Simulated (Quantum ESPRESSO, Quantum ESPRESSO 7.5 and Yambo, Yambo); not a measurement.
# PbSe (Clausthalite): G0W0 on several meshes in Yambo

Wanted: mesh dependence of G0W0 for PbSe (Clausthalite).

Main program and level: Quantum ESPRESSO 7.5 and Yambo 5.3.0; PBE and many-body steps on it, plane waves.

### Step 1. The starting structure

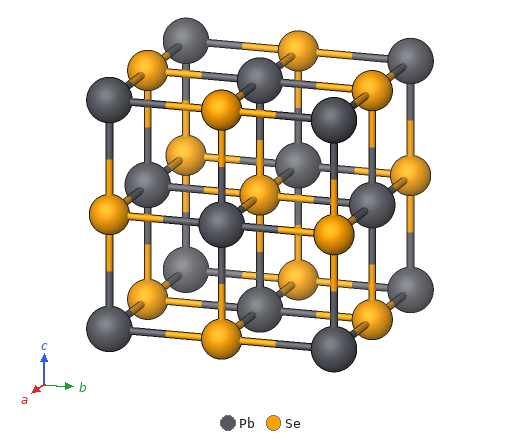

The cell as given, slightly off an axis (lead dark grey, selenium orange). This picture shows the conventional cell, with its axes. Some periodic images of atoms are drawn too.

As a file:

```cif
data_structure
_symmetry_space_group_name_H-M 'P 1'
_symmetry_Int_Tables_number 1
_cell_length_a 4.3284
_cell_length_b 4.3284
_cell_length_c 4.3284
_cell_angle_alpha 60.000
_cell_angle_beta 60.000
_cell_angle_gamma 60.000
_cell_volume 57.34
loop_
_atom_site_label
_atom_site_type_symbol
_atom_site_fract_x
_atom_site_fract_y
_atom_site_fract_z
_atom_site_occupancy
Pb1 Pb 0.00000 0.00000 0.00000 1
Se2 Se 0.50000 0.50000 0.50000 1
```

The cell and positions come from the Crystallography Open Database and are kept as given unless a step says otherwise. Spin-orbit coupling is left out unless a step names it.

### Step 2. Empty states on the mesh, 4×4×4 mesh, 383 bands

This step: Quantum ESPRESSO 7.5; DFT, PBE, plane waves, norm-conserving pseudopotentials.

The sums over transitions need many empty states on a uniform mesh; this step solves for them.

pw.in reads:

```
&control
  calculation = 'nscf'
  prefix = 'x'
  outdir = 'o'
  pseudo_dir = 'pseudo'
/
&system
  ibrav = 0
  nat = 2
  ntyp = 2
  ecutwfc = 78.0
  nbnd = 383
  force_symmorphic = .true.
/
&electrons
  conv_thr = 1e-9
  electron_maxstep = 80
  diago_full_acc = .true.
  diago_thr_init = 5e-6
/
ATOMIC_SPECIES
  Pb 207.2 Pb.upf
  Se 78.971 Se.upf
CELL_PARAMETERS angstrom
  -0.0000000000 3.0606500000 3.0606500000
  3.0606500000 -0.0000000000 3.0606500000
  3.0606500000 3.0606500000 -0.0000000000
ATOMIC_POSITIONS crystal
  Pb 0.0000000000 0.0000000000 0.0000000000
  Se 0.5000000000 0.5000000000 0.5000000000
K_POINTS automatic
  4 4 4 0 0 0
```

The run is started by

```console
OMP_NUM_THREADS=1 mpirun -n 4 pw.x -nk 4 -in pw.in > pw.out
```

The log of the run:

```text
Program PWSCF v.7.5 starts

     This program is part of the open-source Quantum ESPRESSO suite
     for quantum simulation of materials; please cite
         "P. Giannozzi et al., J. Phys.:Condens. Matter 21 395502 (2009);
         "P. Giannozzi et al., J. Phys.:Condens. Matter 29 465901 (2017);
         "P. Giannozzi et al., J. Chem. Phys. 152 154105 (2020);
     in publications or presentations arising from this work. More details at

     Atomic positions and unit cell read from directory:
     o/x.save/

     Message from routine setup:
[...]
59.4865  59.7300  60.4103  60.4103  63.1718  63.9199  63.9199  64.0063
     [... 36 further rows ...]
   192.9141 192.9141 193.7723 193.7723 194.6135 194.6135 194.8289 194.8289
   195.0835 195.6265 196.1676 197.3130 199.3699 199.3699 199.9731

          k = 0.3536 0.0000 0.0000 (  4552 PWs)   bands (ev):

     [... further k-points ...]

     highest occupied, lowest unoccupied level (ev):     9.4902    9.7875

     XML data file, pseudopotentials, collected wavefunctions

=------------------------------------------------------------------------------=
   JOB DONE.
=------------------------------------------------------------------------------=
```

Run time: 50 s. Hardware: 4 MPI ranks of Arm Neoverse V1, shared host; peak memory 0.84 GiB.

Numbers from this step:

```
gap                                                           : 0.2974 eV
k of the valence top                                          : 0, 0, -0.5
k of the conduction bottom                                    : 0, 0, -0.5
least direct gap                                              : 0.2974 eV
k points computed                                             : 8
lowest point of the top converged band, above the valence top : 188.8940 eV
```

On this mesh the gap is 0.297 eV.

The density comes from a self-consistent run that is not shown.

### Step 3. Conversion and set-up

This step: Yambo 5.3.0; conversion and set-up on PBE, plane waves, norm-conserving pseudopotentials.

The states are converted to the many-body program's format and the q mesh is built.

The run is started by

```console
(cd o/x.save; p2y > p2y.log; mv SAVE ../..); yambo > setup.log
```

The log of the run:

```text
 Yambo, version 5.3.0

 [02] CORE Variables Setup
 =========================

  [02.01] Unit cells
  ==================

  Cell kind             :  FCC
  Atoms in the cell     :  Pb  Se
  number of Pb atoms    :  1
  number of Se atoms    :  1

  List of atomic masses
  Mass of Pb    :  207.2000
  Mass of Se    :  78.97100

  List of atomic coordinates    : [cc]
  Pb1       :  0.000000  0.000000  0.000000  order 1
  Se1       :  5.783790  5.783790  5.783790  order 2

  Alat factors          :  5.783790  5.783790  5.783790 [a.u.]
  Direct lattice volume :  386.9614 [a.u.]
[...]
==========================================

 IBZ Q-points                                      :   8
 BZ  Q-points                                      :   64

 K/Q-points units:
 rlu = crystal or reduced units; cc = cartesian coordinates; iku = interal k-units

 Q [1]          [rlu]:  0.000000  0.000000  0.000000
 Q [2]          [rlu]: -0.51579E-17 -0.51579E-17  0.25000
 Q [3]          [rlu]:  0.10316E-16  0.10316E-16 -0.50000
[...]
Q [7]          [rlu]: -0.18607E-16 -0.50000     -0.50000
 Q [8]          [rlu]:  0.250000 -0.500000 -0.250000

  [03.01] X indexes
  =================

   [03.01.01] Sigma indexes
   ========================

 [06] Game Over & Game summary
```

### Step 4. 4×4×4

G0W0 replaces the xc potential by the self-energy, built once from these orbitals. Only a window of levels is corrected, while the sums run over the empty bands that the input names.

This step: G0W0 on PBE, plane waves, norm-conserving pseudopotentials.

gw2.in reads:

```
HF_and_locXC
gw0
dyson
ppa
em1d
rim_cut
RandQpts= 1000000
RandGvec= 1 RL
EXXRLvcs= 78 Ry
VXCRLvcs= 312 Ry
Chimod= "HARTREE"
% BndsRnXp
 1 | 165 |
%
NGsBlkXp= 10.5 Ry
% LongDrXp
 1 | 1 | 1 |
%
% GbndRnge
 1 | 165 |
%
DysSolver= "n"
ExtendOut
PPAPntXp= 27.21138 eV
% QPkrange
 3 | 3 | 14 | 17 |
 1 | 1 | 14 | 17 |
%
```

The run is started by

```console
OMP_NUM_THREADS=1 mpirun -n 4 yambo -F gw2.in -J gw2 -C gw2 > gw2.log
```

The log of the run:

```text
 Yambo, version 5.3.0

 [02] CORE Variables Setup
 =========================

  [... cell, symmetries and grids as in the set-up ...]

  [02.05] Energies & Occupations
  ==============================

  [X] === General ===
  [X] Electronic Temperature                        :  0.000000  0.000000 [eV K]
  [X] Bosonic    Temperature                        :  0.000000  0.000000 [eV K]
  [X] Finite Temperature mode                       : no
  [X] El. density                                   :  0.52318E+24 [cm-3]
  [X] Fermi Level                                   :  9.490181 [eV]

  [X] === Gaps and Widths ===
  [X] Conduction Band Min                           :  0.297358 [eV]
  [X] Valence Band Max                              :  0.000000 [eV]
  [X] Filled Bands                                  :  15
  [X] Empty Bands                                   :    16   383
  [X] Direct Gap                                    :  0.297358 [eV]
  [X] Direct Gap localized at k                     :  3
  [X] Indirect Gap                                  :  0.297358 [eV]
  [X] Indirect Gap between kpts                     :  3  3
  [X] Last valence band width                       :  3.228433 [eV]
  [X] 1st conduction band width                     :  4.417936 [eV]

 [03] Transferred momenta grid and indexing
 ==========================================

 IBZ Q-points                                      :   8
 BZ  Q-points                                      :   64

 K/Q-points units:
 rlu = crystal or reduced units; cc = cartesian coordinates; iku = interal k-units

 Q [1]          [rlu]:  0.000000  0.000000  0.000000
 Q [2]          [rlu]: -0.51579E-17 -0.51579E-17  0.25000
 Q [3]          [rlu]:  0.10316E-16  0.10316E-16 -0.50000
 Q [4]          [rlu]:  0.93036E-17  0.25000      0.25000
 Q [5]          [rlu]:  0.22598E-16  0.25000      0.50000
 Q [6]          [rlu]:  0.10316E-16  0.25000     -0.25000
 Q [7]          [rlu]: -0.18607E-16 -0.50000     -0.50000
 Q [8]          [rlu]:  0.250000 -0.500000 -0.250000

 [04] Coloumb potential Random Integration (RIM)
 ===============================================

  [04.01] RIM initialization
  ==========================

  * Diagonal components only detected *

  8 x (sBL volume)        :  0.080128 [a.u.]
  sBZ random points       :  1000000
  Points outside the sBZ  :   7987327
  RL volume               :  0.641021 [a.u.]
  Integrated volume       :  0.642038 [a.u.]

  [04.02] RIM integrals
  =====================

  Gamma point sphere radius             :  0.078201 [a.u.]
  Points outside the sphere             :   799513
  [Int_sBZ(q=0) 1/q^2]*(Vol_sBZ)^(-1/3) =:  7.764325
                                 should be <:  7.795600

  Summary of Coulomb integrals for non-metallic bands |Q|[au] RIM/Bare

  Q [1] 0.100000E-4 0.995988 * Q [2] 0.235200 1.066323
  Q [4] 0.271586 1.065367 * Q [6] 0.384081 1.027419
  Q [5] 0.450374 1.020609 * Q [3] 0.470401 1.018019
  Q [7] 0.543172 1.014680 * Q [8] 0.607285 1.011727

 [WARNING] [Xp] User bands 1-165 break level degeneracy

 [05] Dipoles
 ============

  [05.01] Setup: observables and procedures
  =========================================

 [06] Dynamic Dielectric Matrix (PPA)
 ====================================

 [WR./gw2//ndb.pp]---------------------------------------------------------------
  Brillouin Zone Q/K grids (IBZ/BZ)                :    8   64    8   64
  RL vectors                                       :   5577 [WF]
  Coulomb cutoff potential                         : none
  Electronic Temperature                           :  0.000000 [K]
  Bosonic    Temperature                           :  0.000000 [K]
  PPA    diel. fun.  energies                      : Perdew, Burke & Ernzerhof(X)+Perdew, Burke & Ernzerhof(C)
  wavefunctions                                    : Perdew, Burke & Ernzerhof(X)+Perdew, Burke & Ernzerhof(C)
  Global Gauge                                     : length
  X matrix size                                    :  229
  X band range                                     :    1  165
  X e/h energy range                               : -1.000000 -1.000000 [eV]
  X Time ordering                                  : R
  X Hxc Kernel                                     : HARTREE
  X Drude frequency                                :  0.000000  0.000000
  X poles                                          :  100.0000 [o/o]
  RL vectors in the sum                            :   5577
  [r,Vnl] included                                 : yes
  Field direction                                  :  0.577350E-5  0.577350E-5  0.577350E-5
  BZ energy Double Grid                            : no
  BZ energy DbGd points                            : 0
  BZ Q point size factor                           : -1.000000
  X Optical Averaged directions                    : none

 [07] Local Exchange-Correlation + Non-Local Fock
 ================================================

 [VXC] Plane waves :   35845
 [EXS] Plane waves :   4621

 QP @ state[ 1 ] K range:  1  1
 QP @ state[ 1 ] b range:  14  17
 QP @ state[ 2 ] K range:  3  3
 QP @ state[ 2 ] b range:  14  17

 [xc] Functional : Perdew, Burke & Ernzerhof(X)+Perdew, Burke & Ernzerhof(C)
 [xc] LIBXC used to calculate xc functional
  PP Number of Atomic Species                      :  2
  NLCC RL compoments                               :   35845
  PP Number of Atomic Species                      :  2
  NLCC RL compoments                               :   35845

 [xc] E_xc :  -19.08799 [Ha]
      E_xc :  -38.17599 [Ry]

  Local XC kind (lXC) : Perdew, Burke & Ernzerhof(X)+Perdew, Burke & Ernzerhof(C)
  Non-Local XC kind (nlXC) : Hartree-Fock

  Corrections @ K [1] :  [eV]
 <14|nlXC|14> = -16.43774 -0.37849E-18 <14|lXC|14> = -12.86988  0.23602E-16
 <15|nlXC|15> = -16.43782 -0.13833E-16 <15|lXC|15> = -12.86988 -0.18074E-22
 <16|nlXC|16> = -7.696188  0.14896E-17 <16|lXC|16> = -11.27096  0.14141E-22
 <17|nlXC|17> = -7.696511  0.22392E-18 <17|lXC|17> = -11.27096 -0.50010E-22

  Corrections @ K [3] :  [eV]
 <14|nlXC|14> = -16.47740  0.62012E-17 <14|lXC|14> = -13.26468 -0.28323E-15
 <15|nlXC|15> = -15.67750 -0.85438E-17 <15|lXC|15> = -13.74334  0.14659E-15
 <16|nlXC|16> = -7.482055 -0.13689E-17 <16|lXC|16> = -9.980298 -0.14161E-15
 <17|nlXC|17> = -7.550706 -0.30061E-17 <17|lXC|17> = -10.23808 -0.11801E-15

 [08] Dyson equation: Newton solver
 ==================================

  [08.01] G0W0 (W PPA)
  ====================

  [  GW  ] Bands range     :    1  165
  [GW/PPA] G damping       :  0.100000 [eV]

  QP @ state[ 1 ] K range:  1  1
  QP @ state[ 1 ] b range:  14  17
  QP @ state[ 2 ] K range:  3  3
  QP @ state[ 2 ] b range:  14  17

   Sc/G bands                                       :    1  165
   Sc/G damping                                     :  0.100000 ev
   Sc bands terminator                              : no
   Sx RL components                                 :   4621

   QP @ state[ 1 ] K range                          :  1  1
   QP @ state[ 1 ] b range                          :  14  17
   QP @ state[ 2 ] K range                          :  3  3
   QP @ state[ 2 ] b range                          :  14  17
   GF energies kind                                 : Perdew, Burke & Ernzerhof(X)+Perdew, Burke & Ernzerhof(C)
   GF WF`s kind                                     : Perdew, Burke & Ernzerhof(X)+Perdew, Burke & Ernzerhof(C)
   Xs energies kind                                 : Perdew, Burke & Ernzerhof(X)+Perdew, Burke & Ernzerhof(C)
   Xs WF`s kind                                     : Perdew, Burke & Ernzerhof(X)+Perdew, Burke & Ernzerhof(C)

 [11] Game Over & Game summary
```

This step gave:

| Quantity | Value |
| --- | --- |
| G0W0 gap on the points computed | 0.7300 eV |
| starting gap on the mesh | 0.2974 eV |
| k of the valence top | 0, 0, -0.5 |
| k of the conduction bottom | 0, 0, -0.5 |
| least direct G0W0 gap on the computed points | 0.7300 eV |
| Z at the valence top | 0.7943 |
| Z at the conduction bottom | 0.8087 |

The gap on the mesh goes from 0.30 eV to 0.73 eV, a correction of +0.43 eV.

### Step 5. Empty states on the mesh, 2×2×2 mesh, 165 bands

This step: Quantum ESPRESSO 7.5; DFT, PBE, plane waves, norm-conserving pseudopotentials.

Edit pw.in of step 2 so:

```diff
@@ -11,3 +11,3 @@
   ecutwfc = 78.0
-  nbnd = 383
+  nbnd = 165
   force_symmorphic = .true.
@@ -31,2 +31,2 @@
 K_POINTS automatic
-  4 4 4 0 0 0
+  2 2 2 0 0 0
```

The run is started by

```console
OMP_NUM_THREADS=1 mpirun -n 4 pw.x -nk 4 -in pw.in > pw.out
```

The log of the run:

```text
[banner, memory and clock lines left out]
Program PWSCF v.7.5 starts

     Atomic positions and unit cell read from directory:
     o/x.save/

     Message from routine setup:
     using ibrav=0 with symmetry is DISCOURAGED, use correct ibrav instead

     Message from routine divide_et_impera:
     suboptimal parallelization: some nodes have no k-points

     G-vector sticks info

     bravais-lattice index     =            0
     lattice parameter (alat)  =       8.1795  a.u.
     unit-cell volume          =     386.9614 (a.u.)^3
     number of atoms/cell      =            2
[...]
106.7347 107.2557 107.2557 107.2557 111.3475

          k =-0.3536-0.3536 0.3536 (  4476 PWs)   bands (ev):

[...]
[... 9 further rows ...]
[...]
107.6948 107.6948 108.3857 108.3857 109.5151

          k =-0.7071 0.0000 0.0000 (  4456 PWs)   bands (ev):

[...]
59.6602  59.8600  62.5222  62.5222  63.3868  65.0730  66.1002  66.4961
     [... 9 further rows ...]
   107.0676 107.2167 107.4575 107.5351 107.7908 108.1477 108.1477 108.3816
   109.6824 109.6824 109.6827 110.2753 110.8380

     highest occupied, lowest unoccupied level (ev):     9.4902    9.7875

     XML data file, pseudopotentials, collected wavefunctions
```

It took 7.5 s on 4 MPI ranks; peak memory 0.39 GiB; 30 s of CPU time.

This step gave:

```yaml
gap: 0.2974 eV
k_of_the_valence_top: 0, 0, -0.5
k_of_the_conduction_bottom: 0, 0, -0.5
least_direct_gap: 0.2974 eV
k_points_computed: 3
lowest_point_of_the_top_converged_band_above_the_valence_top: 100.0249 eV
```

On this mesh the gap is 0.297 eV.

### Step 6. Conversion and set-up

This step: Yambo 5.3.0; conversion and set-up on PBE, plane waves, norm-conserving pseudopotentials.

The run is started by

```console
(cd o/x.save; p2y > p2y.log; mv SAVE ../..); yambo > setup.log
```

The log of the run:

```text
 Yambo, version 5.3.0

 [02] CORE Variables Setup
 =========================

  [02.01] Unit cells
  ==================

  Cell kind             :  FCC
  Atoms in the cell     :  Pb  Se
  number of Pb atoms    :  1
  number of Se atoms    :  1

  List of atomic masses
  Mass of Pb    :  207.2000
  Mass of Se    :  78.97100

  List of atomic coordinates    : [cc]
  Pb1       :  0.000000  0.000000  0.000000  order 1
  Se1       :  5.783790  5.783790  5.783790  order 2

  Alat factors          :  5.783790  5.783790  5.783790 [a.u.]
  Direct lattice volume :  386.9614 [a.u.]
[...]
0.000000  0.000000  0.000000  0.000000  0.000000  0.000000  0.000000  0.000000

 [03] Transferred momenta grid and indexing
 ==========================================

 IBZ Q-points                                      :  3
 BZ  Q-points                                      :   8

 K/Q-points units:
 rlu = crystal or reduced units; cc = cartesian coordinates; iku = interal k-units

 Q [1]          [rlu]:  0.000000  0.000000  0.000000
 Q [2]          [rlu]:  0.10316E-16  0.10316E-16 -0.50000
 Q [3]          [rlu]: -0.18607E-16 -0.50000     -0.50000

  [03.01] X indexes
  =================

   [03.01.01] Sigma indexes
   ========================

 [06] Game Over & Game summary
```

(Part 1 of 2 ends here.)

[Paths, hosts, dates, memory and timing lines, banners, echoed tables and standing remarks are left out of the program output.]

[Logs are printed without paths, hosts, clocks, repeated set-up lines and the standing remarks that a program may print on its own settings, such as how far it seeks lower states.]

[Runs of the session that timed out or met a known fault of the program may be left out.]

[Hosts, paths, dates, database ids (printed as entryN), source tags and the programs' standing remarks are cut or masked in the printed files.]
